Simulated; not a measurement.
Molecular dynamics, with input and output: Si2N3H9 (part 1 of 4)

Si2N3H9, SMILES N[SiH2]N[SiH2]N, computed with RKS PBE-d3bj/6-31G*.

The geometry comes from this level: PBE0-D4/def2-TZVP.

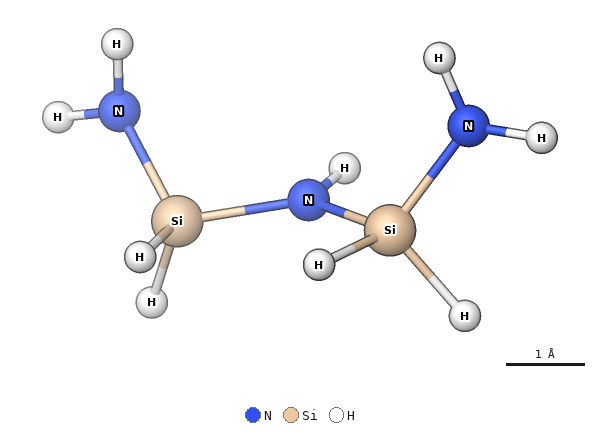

*The starting structure (ball-and-stick view, seen at a tilt).*

Input:
```yaml
crystal:
  periodic: [false, false, false]
  atoms:
    - {symbol: N, position_ang: [-1.146043, -0.063892, 2.443040]}
    - {symbol: Si, position_ang: [-0.247810, 0.919951, 1.363276]}
    - {symbol: N, position_ang: [-0.420002, 0.328369, -0.243046]}
    - {symbol: Si, position_ang: [0.751440, 0.079508, -1.478222]}
    - {symbol: N, position_ang: [0.494461, -1.443756, -2.222746]}
    - {symbol: H, position_ang: [-0.917674, -1.033125, 2.591464]}
    - {symbol: H, position_ang: [-1.574097, 0.345788, 3.256530]}
    - {symbol: H, position_ang: [1.222361, 0.970961, 1.591072]}
    - {symbol: H, position_ang: [-0.813195, 2.281607, 1.573882]}
    - {symbol: H, position_ang: [-1.375491, 0.146950, -0.525392]}
    - {symbol: H, position_ang: [2.062372, 0.263810, -0.797505]}
    - {symbol: H, position_ang: [0.658178, 1.044761, -2.608588]}
    - {symbol: H, position_ang: [0.596041, -2.306354, -1.713627]}
    - {symbol: H, position_ang: [0.696361, -1.563874, -3.201338]}
basis:
  gaussian: {orbitals: "6-31G*"}
hamiltonian: {xc: {name: PBE}, dispersion: d3bj}
md: {timestep: 1 fs, n_steps: 50, ensemble: nvt_nose_hoover, temperature: 1500, initial_velocities: maxwell_boltzmann, seed: 76}
```

Hardware: 4 threads of Arm Neoverse V1, 23 GiB of memory available, shared host.

Launch command:
```bash
dft run in.yaml --threads 4 --pin off --events-out ev --progress --plain --max-ram 10444MiB
```

What the program printed:
```
Functional definition: PBE
  name "PBE"
  cite "Perdew, Burke & Ernzerhof, Phys. Rev. Lett. 77, 3865 (1996) doi:10.1103/PhysRevLett.77.3865"
  parent pbe
  parameter kappa = 0.804
  parameter beta = 0.06672455060314922
  exchange = pbe_x(kappa = kappa, mu = beta*pi^2/3)
  correlation = pbe_c(beta = beta)
1356 factors; their error is unknown
mean field evaluation 1: about -20338.8249 eV, gradient 1.0e2 eV
mean field evaluation 2: about -20276.4515 eV, gradient 1.8e2 eV
mean field evaluation 4: about -20359.0625 eV, gradient 9.1e0 eV
mean field evaluation 8: about -20359.1796 eV, gradient 2.0e-1 eV
mean field evaluation 16: about -20359.1797 eV, gradient 5.8e-5 eV
mean field -20359.17971038 eV, -748.1860544090 hartree, gradient 5.8e-5 eV, S^2 0.000000; 0 other end points of the search recorded, 0 dependent functions left out
the calculation of the forces begins
reference -20359.17975202 eV, -748.1860559390 hartree; 29, 29 occupied and 72, 72 virtual orbitals, 1356 factors
md step     0: t =     0.00 fs  T =  1500.0 K  F+E_penalty+E_count = -20359.49316954 eV  E_kin = 2.326680 eV  conserved = -20357.16648956 eV  (27 SCF iters)
these checks for a lower state are left out or cut short: starts, cluster_reference, orbital_swaps, neighbouring_geometries, increment
1356 factors; their error is unknown
mean field -20358.88728596 eV, -748.1753080095 hartree, gradient 7.6e-6 eV, S^2 0.000000; 0 other end points of the search recorded, 0 dependent functions left out
the calculation of the forces begins
reference -20358.88732741 eV, -748.1753095330 hartree; 29, 29 occupied and 72, 72 virtual orbitals, 1356 factors
md step     1: t =     1.00 fs  T =  1327.4 K  F+E_penalty+E_count = -20359.20187103 eV  E_kin = 2.058890 eV  conserved = -20357.14298734 eV  (28 SCF iters, 3 dispersion substeps)
[... from here on the SCF iterations and repeated set-up lines of each step are left out, up to the last step ...]
md step     2: t =     2.00 fs  T =  1037.2 K  F+E_penalty+E_count = -20358.72111876 eV  E_kin = 1.608817 eV  conserved = -20357.11235626 eV  (30 SCF iters, 3 dispersion substeps)
md step     3: t =     3.00 fs  T =   890.0 K  F+E_penalty+E_count = -20358.49619635 eV  E_kin = 1.380527 eV  conserved = -20357.11585263 eV  (31 SCF iters, 3 dispersion substeps)
md step     4: t =     4.00 fs  T =   888.9 K  F+E_penalty+E_count = -20358.50669414 eV  E_kin = 1.378732 eV  conserved = -20357.12837386 eV  (31 SCF iters, 3 dispersion substeps)
md step     5: t =     5.00 fs  T =   912.6 K  F+E_penalty+E_count = -20358.55131477 eV  E_kin = 1.415490 eV  conserved = -20357.13658305 eV  (31 SCF iters, 3 dispersion substeps)
md step     6: t =     6.00 fs  T =   869.9 K  F+E_penalty+E_count = -20358.48700448 eV  E_kin = 1.349357 eV  conserved = -20357.13885702 eV  (31 SCF iters, 3 dispersion substeps)
md step     7: t =     7.00 fs  T =   764.3 K  F+E_penalty+E_count = -20358.30368776 eV  E_kin = 1.185560 eV  conserved = -20357.11985708 eV  (31 SCF iters, 3 dispersion substeps)
md step     8: t =     8.00 fs  T =   743.5 K  F+E_penalty+E_count = -20358.26629033 eV  E_kin = 1.153237 eV  conserved = -20357.11537776 eV  (31 SCF iters, 3 dispersion substeps)
md step     9: t =     9.00 fs  T =   813.2 K  F+E_penalty+E_count = -20358.40486467 eV  E_kin = 1.261408 eV  conserved = -20357.14651816 eV  (31 SCF iters, 3 dispersion substeps)
md step    10: t =    10.00 fs  T =   763.2 K  F+E_penalty+E_count = -20358.32117650 eV  E_kin = 1.183852 eV  conserved = -20357.14124423 eV  (31 SCF iters, 3 dispersion substeps)
md step    11: t =    11.00 fs  T =   619.0 K  F+E_penalty+E_count = -20358.06912826 eV  E_kin = 0.960127 eV  conserved = -20357.11377972 eV  (31 SCF iters, 3 dispersion substeps)
md step    12: t =    12.00 fs  T =   583.6 K  F+E_penalty+E_count = -20358.01468799 eV  E_kin = 0.905289 eV  conserved = -20357.11503508 eV  (30 SCF iters, 3 dispersion substeps)
md step    13: t =    13.00 fs  T =   673.1 K  F+E_penalty+E_count = -20358.16491527 eV  E_kin = 1.043997 eV  conserved = -20357.12757124 eV  (31 SCF iters, 3 dispersion substeps)
md step    14: t =    14.00 fs  T =   780.6 K  F+E_penalty+E_count = -20358.33415076 eV  E_kin = 1.210736 eV  conserved = -20357.13136915 eV  (31 SCF iters, 3 dispersion substeps)
md step    15: t =    15.00 fs  T =   844.6 K  F+E_penalty+E_count = -20358.43699840 eV  E_kin = 1.310095 eV  conserved = -20357.13643667 eV  (31 SCF iters, 3 dispersion substeps)
md step    16: t =    16.00 fs  T =   831.5 K  F+E_penalty+E_count = -20358.41279138 eV  E_kin = 1.289710 eV  conserved = -20357.13435769 eV  (31 SCF iters, 3 dispersion substeps)
md step    17: t =    17.00 fs  T =   793.0 K  F+E_penalty+E_count = -20358.33517458 eV  E_kin = 1.230013 eV  conserved = -20357.11824360 eV  (29 SCF iters, 3 dispersion substeps)
md step    18: t =    18.00 fs  T =   838.3 K  F+E_penalty+E_count = -20358.41430715 eV  E_kin = 1.300274 eV  conserved = -20357.12904923 eV  (31 SCF iters, 3 dispersion substeps)
md step    19: t =    19.00 fs  T =   903.2 K  F+E_penalty+E_count = -20358.52412557 eV  E_kin = 1.401045 eV  conserved = -20357.14028490 eV  (31 SCF iters, 3 dispersion substeps)
md step    20: t =    20.00 fs  T =   900.6 K  F+E_penalty+E_count = -20358.50685920 eV  E_kin = 1.396868 eV  conserved = -20357.12957813 eV  (31 SCF iters, 3 dispersion substeps)
md step    21: t =    21.00 fs  T =   892.9 K  F+E_penalty+E_count = -20358.48860622 eV  E_kin = 1.385046 eV  conserved = -20357.12563113 eV  (31 SCF iters, 3 dispersion substeps)
md step    22: t =    22.00 fs  T =   904.5 K  F+E_penalty+E_count = -20358.51356815 eV  E_kin = 1.402949 eV  conserved = -20357.13529796 eV  (31 SCF iters, 3 dispersion substeps)
md step    23: t =    23.00 fs  T =   861.9 K  F+E_penalty+E_count = -20358.44394929 eV  E_kin = 1.336983 eV  conserved = -20357.13432179 eV  (31 SCF iters, 3 dispersion substeps)
md step    24: t =    24.00 fs  T =   754.1 K  F+E_penalty+E_count = -20358.26679311 eV  E_kin = 1.169709 eV  conserved = -20357.12700048 eV  (29 SCF iters, 3 dispersion substeps)
md step    25: t =    25.00 fs  T =   632.6 K  F+E_penalty+E_count = -20358.07394513 eV  E_kin = 0.981204 eV  conserved = -20357.12496621 eV  (30 SCF iters, 3 dispersion substeps)
md step    26: t =    26.00 fs  T =   537.3 K  F+E_penalty+E_count = -20357.91782753 eV  E_kin = 0.833480 eV  conserved = -20357.11862894 eV  (29 SCF iters, 3 dispersion substeps)
md step    27: t =    27.00 fs  T =   541.4 K  F+E_penalty+E_count = -20357.91417741 eV  E_kin = 0.839735 eV  conserved = -20357.11073246 eV  (29 SCF iters, 3 dispersion substeps)
md step    28: t =    28.00 fs  T =   678.3 K  F+E_penalty+E_count = -20358.14529978 eV  E_kin = 1.052082 eV  conserved = -20357.13190651 eV  (30 SCF iters, 3 dispersion substeps)
md step    29: t =    29.00 fs  T =   798.6 K  F+E_penalty+E_count = -20358.33684125 eV  E_kin = 1.238786 eV  conserved = -20357.13977950 eV  (29 SCF iters, 3 dispersion substeps)
md step    30: t =    30.00 fs  T =   839.1 K  F+E_penalty+E_count = -20358.37846803 eV  E_kin = 1.301589 eV  conserved = -20357.12209629 eV  (30 SCF iters, 3 dispersion substeps)
md step    31: t =    31.00 fs  T =   894.8 K  F+E_penalty+E_count = -20358.47011341 eV  E_kin = 1.387905 eV  conserved = -20357.13125147 eV  (31 SCF iters, 3 dispersion substeps)
md step    32: t =    32.00 fs  T =   913.5 K  F+E_penalty+E_count = -20358.50677750 eV  E_kin = 1.416998 eV  conserved = -20357.14293581 eV  (31 SCF iters, 3 dispersion substeps)
md step    33: t =    33.00 fs  T =   811.3 K  F+E_penalty+E_count = -20358.33315486 eV  E_kin = 1.258373 eV  conserved = -20357.13197700 eV  (31 SCF iters, 3 dispersion substeps)
md step    34: t =    34.00 fs  T =   670.4 K  F+E_penalty+E_count = -20358.09698117 eV  E_kin = 1.039833 eV  conserved = -20357.11792657 eV  (30 SCF iters, 3 dispersion substeps)
md step    35: t =    35.00 fs  T =   617.2 K  F+E_penalty+E_count = -20358.00941807 eV  E_kin = 0.957368 eV  conserved = -20357.11606101 eV  (31 SCF iters, 3 dispersion substeps)
md step    36: t =    36.00 fs  T =   693.8 K  F+E_penalty+E_count = -20358.12681729 eV  E_kin = 1.076194 eV  conserved = -20357.11805487 eV  (31 SCF iters, 3 dispersion substeps)
md step    37: t =    37.00 fs  T =   875.1 K  F+E_penalty+E_count = -20358.41848820 eV  E_kin = 1.357429 eV  conserved = -20357.13272399 eV  (29 SCF iters, 3 dispersion substeps)
md step    38: t =    38.00 fs  T =  1010.9 K  F+E_penalty+E_count = -20358.64676721 eV  E_kin = 1.568058 eV  conserved = -20357.15559802 eV  (30 SCF iters, 3 dispersion substeps)
md step    39: t =    39.00 fs  T =   960.0 K  F+E_penalty+E_count = -20358.53644054 eV  E_kin = 1.489115 eV  conserved = -20357.12978959 eV  (31 SCF iters, 3 dispersion substeps)
md step    40: t =    40.00 fs  T =   888.1 K  F+E_penalty+E_count = -20358.40759762 eV  E_kin = 1.377557 eV  conserved = -20357.11784851 eV  (29 SCF iters, 3 dispersion substeps)
md step    41: t =    41.00 fs  T =   884.8 K  F+E_penalty+E_count = -20358.41807452 eV  E_kin = 1.372434 eV  conserved = -20357.13870023 eV  (31 SCF iters, 3 dispersion substeps)
md step    42: t =    42.00 fs  T =   817.0 K  F+E_penalty+E_count = -20358.30196041 eV  E_kin = 1.267330 eV  conserved = -20357.13285333 eV  (30 SCF iters, 3 dispersion substeps)
md step    43: t =    43.00 fs  T =   696.8 K  F+E_penalty+E_count = -20358.09720127 eV  E_kin = 1.080859 eV  conserved = -20357.11927583 eV  (29 SCF iters, 3 dispersion substeps)
md step    44: t =    44.00 fs  T =   630.3 K  F+E_penalty+E_count = -20357.98843466 eV  E_kin = 0.977657 eV  conserved = -20357.11796047 eV  (30 SCF iters, 3 dispersion substeps)
md step    45: t =    45.00 fs  T =   647.7 K  F+E_penalty+E_count = -20358.01410982 eV  E_kin = 1.004607 eV  conserved = -20357.12090369 eV  (30 SCF iters, 3 dispersion substeps)
md step    46: t =    46.00 fs  T =   734.5 K  F+E_penalty+E_count = -20358.14731560 eV  E_kin = 1.139320 eV  conserved = -20357.12409123 eV  (29 SCF iters, 3 dispersion substeps)
md step    47: t =    47.00 fs  T =   830.6 K  F+E_penalty+E_count = -20358.31371092 eV  E_kin = 1.288391 eV  conserved = -20357.14686736 eV  (28 SCF iters, 3 dispersion substeps)
md step    48: t =    48.00 fs  T =   780.8 K  F+E_penalty+E_count = -20358.22888310 eV  E_kin = 1.211190 eV  conserved = -20357.14497804 eV  (27 SCF iters, 3 dispersion substeps)
md step    49: t =    49.00 fs  T =   634.0 K  F+E_penalty+E_count = -20357.96262695 eV  E_kin = 0.983420 eV  conserved = -20357.11164595 eV  (29 SCF iters, 3 dispersion substeps)
these checks for a lower state are left out or cut short: starts, cluster_reference, orbital_swaps, neighbouring_geometries, increment
1356 factors; their error is unknown
mean field -20357.63544334 eV, -748.1293036418 hartree, gradient 9.4e-6 eV, S^2 0.000000; 0 other end points of the search recorded, 0 dependent functions left out
the calculation of the forces begins
reference -20357.63548441 eV, -748.1293051510 hartree; 29, 29 occupied and 72, 72 virtual orbitals, 1356 factors
1356 factors; their error is unknown
mean field evaluation 416: about -20357.7250 eV, gradient 2.3e-1 eV
mean field -20357.63544334 eV, -748.1293036418 hartree, gradient 2.4e-5 eV, S^2 0.000000; 1 other end points of the search recorded, 0 dependent functions left out
the calculation of the forces begins
reference -20357.63548441 eV, -748.1293051510 hartree; 29, 29 occupied and 72, 72 virtual orbitals, 1356 factors
md step    50: t =    50.00 fs  T =   626.5 K  F+E_penalty+E_count = -20357.95400603 eV  E_kin = 0.971854 eV  conserved = -20357.11930587 eV  (30 SCF iters, 3 dispersion substeps)
```

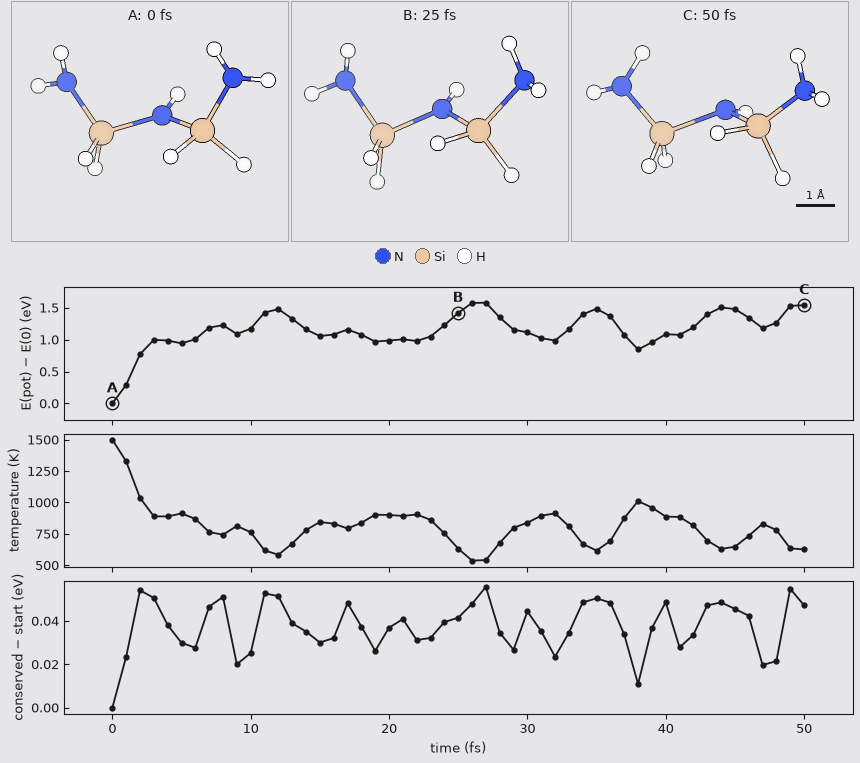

*Frames of the molecular dynamics (ball-and-stick, seen at a tilt) above the curves, on which the letters mark them.*

The trajectory kept here has 51 frames over 50 fs. The temperature starts at 1500 K, ranges from 537 to 1500 K and averages 756 K over the second half. The potential energy ends 1.539 eV above its first value. The conserved quantity stays within 0.056 eV. After an unweighted best fit of the last frame on the first, the root-mean-square displacement is 0.45 Å.

```
Total energy: -20357.95404709 eV, -748.1410121138 hartree
Atom 0 at    -1.230528     0.282165     2.543164 Å, force    -1.297546     2.009362     5.316646 eV/Å
Atom 1 at    -0.206442     0.705325     1.367173 Å, force     3.931615     3.324122    -2.073041 eV/Å
Atom 2 at    -0.573252     0.179278    -0.199020 Å, force     1.876956    -1.433344    -1.634824 eV/Å
Atom 3 at     0.706988     0.131098    -1.521126 Å, force    -4.243887    -0.513207     0.323698 eV/Å
Atom 4 at     0.758459    -1.393590    -2.261729 Å, force    -0.949600    -1.474086     2.686850 eV/Å
Atom 5 at    -1.409639    -0.650817     2.621776 Å, force    -1.036123    -3.843524     0.008069 eV/Å
Atom 6 at    -0.895078     0.520657     3.556317 Å, force    -0.758075     0.077695    -2.171152 eV/Å
Atom 7 at     1.267750     0.292339     1.568038 Å, force    -0.437417     0.098894    -0.065782 eV/Å
Atom 8 at    -0.286500     2.281456     1.331110 Å, force     0.264046    -0.862276     0.300035 eV/Å
Atom 9 at    -1.404367     0.586200    -0.554928 Å, force    -1.358221     0.486548    -0.661510 eV/Å
Atom 10 at     1.863564     0.636124    -1.063728 Å, force     3.343634     1.211825     1.480301 eV/Å
Atom 11 at     0.196445     0.999792    -2.552906 Å, force    -0.362703     1.208425    -0.771879 eV/Å
Atom 12 at    -0.041982    -1.967365    -1.898293 Å, force     0.995168     0.195005    -0.971675 eV/Å
Atom 13 at     0.985646    -1.439454    -3.215439 Å, force     0.032153    -0.485437    -1.765737 eV/Å
Dipole moment:    -0.185211    -0.345293     0.005739 e Å
```

Trajectory as extended XYZ (Å, eV, eV/Å), 51 frames, from step=0 to step=50:
```
14
Properties=species:S:1:pos:R:3:forces:R:3 step=0 time_fs=0.0 energy=-20359.49317 temperature=1500.0
N    -1.1460   -0.0639    2.4430   -0.3153  -0.0322  -0.1117
Si   -0.2478    0.9200    1.3633    0.2790   0.2978   0.1827
N    -0.4200    0.3284   -0.2430    0.0049  -0.0647   0.0211
Si    0.7514    0.0795   -1.4782    0.3801   0.2125  -0.1013
N     0.4945   -1.4438   -2.2227   -0.3214  -0.0264  -0.0954
H    -0.9177   -1.0331    2.5915    0.1500  -0.5303   0.0810
H    -1.5741    0.3458    3.2565   -0.2456   0.2269   0.4473
H     1.2224    0.9710    1.5911    0.2846   0.0503  -0.0135
H    -0.8132    2.2816    1.5739   -0.1091   0.2404   0.0909
H    -1.3755    0.1469   -0.5254   -0.5203  -0.0810  -0.1590
H     2.0624    0.2638   -0.7975    0.2275   0.0987   0.1493
H     0.6582    1.0448   -2.6086    0.0070   0.1422  -0.2399
H     0.5960   -2.3064   -1.7136    0.0753  -0.4674   0.2933
H     0.6964   -1.5639   -3.2013    0.1032  -0.0667  -0.5448
14
Properties=species:S:1:pos:R:3:forces:R:3 step=1 time_fs=1.0 energy=-20359.20187 temperature=1327.4
N    -1.1405   -0.0496    2.4347   -2.0145   1.8206   2.2500
Si   -0.2496    0.9088    1.3658    0.7124   1.3228  -0.1285
N    -0.4365    0.3221   -0.2382    1.4709   0.1056   0.0134
Si    0.7573    0.0827   -1.4818   -1.2232  -0.1964  -0.2319
N     0.4937   -1.4413   -2.2304   -0.6332  -0.2754   2.6656
H    -0.9372   -0.9917    2.5892    0.5201  -2.1530   0.2144
H    -1.5577    0.3612    3.3292    0.7163  -0.5114  -1.6191
H     1.2352    0.9652    1.5814    0.0861   0.0208  -0.0356
H    -0.8076    2.3037    1.5811    0.0705  -0.1806   0.0278
H    -1.3730    0.1431   -0.4928   -1.6848  -0.3252  -0.5703
H     1.9968    0.2492   -0.8143    1.5202   0.2683   0.8573
H     0.7032    1.0078   -2.6180   -0.0744   0.5295  -0.5172
H     0.6354   -2.2699   -1.6326   -0.0360   0.1744  -0.6840
H     0.7097   -1.5403   -3.1722    0.5697  -0.6000  -2.2419
```

Timing: the run behind this (14 atoms in its input) needed 67 s of wall time on 4 threads of Arm Neoverse V1. The machine was shared with other jobs. The program was a development build.
